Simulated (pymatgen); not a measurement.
# NaAu₂ with part of its Na replaced by Rb

NaAu₂ (space group Fd3̄m, No. 227), a = 7.790 Å. Kinematic patterns for Mo Kα radiation (0.7107 Å), with 10 %, 20 % and 50 % of the Na atoms replaced at random by Rb. Each pattern is scaled to its strongest line.

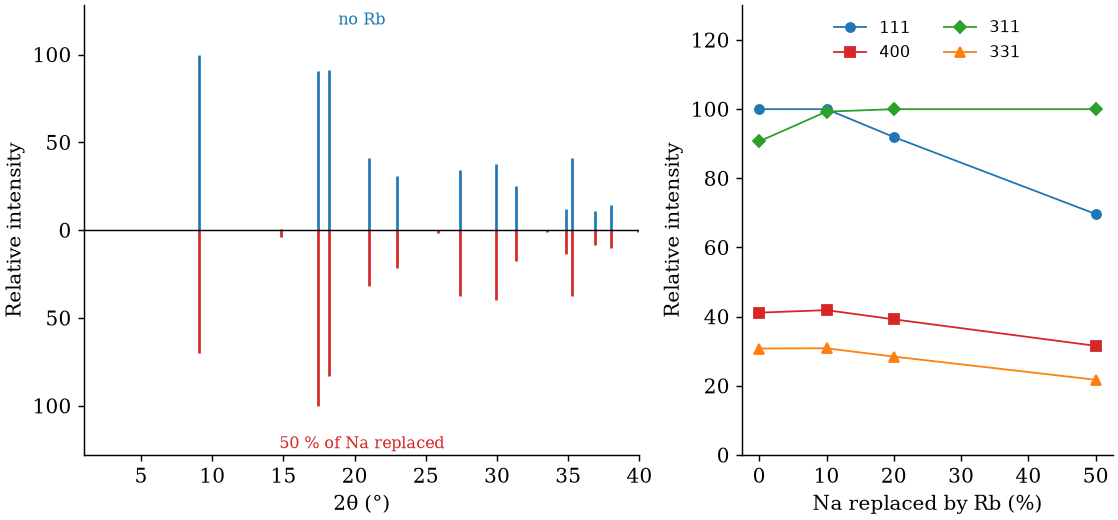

(111) at 9.06° changes most, from 100 % of the strongest line to 70 %. Rb has 37 electrons, Na 11, so the site scatters X-rays more strongly, and lines in which it adds to or cancels the other atoms grow or fade. The cell was kept fixed, so the lines stay where they are; in a real solid solution the lattice constants would change too and shift them.

Values given without a source come from calculations.

What the underlying runs cost (pymatgen, X-ray powder pattern, NaAu2): 4 runs, 1.4 to 1.5 s each, on 1 thread of Arm Neoverse V2, shared host.
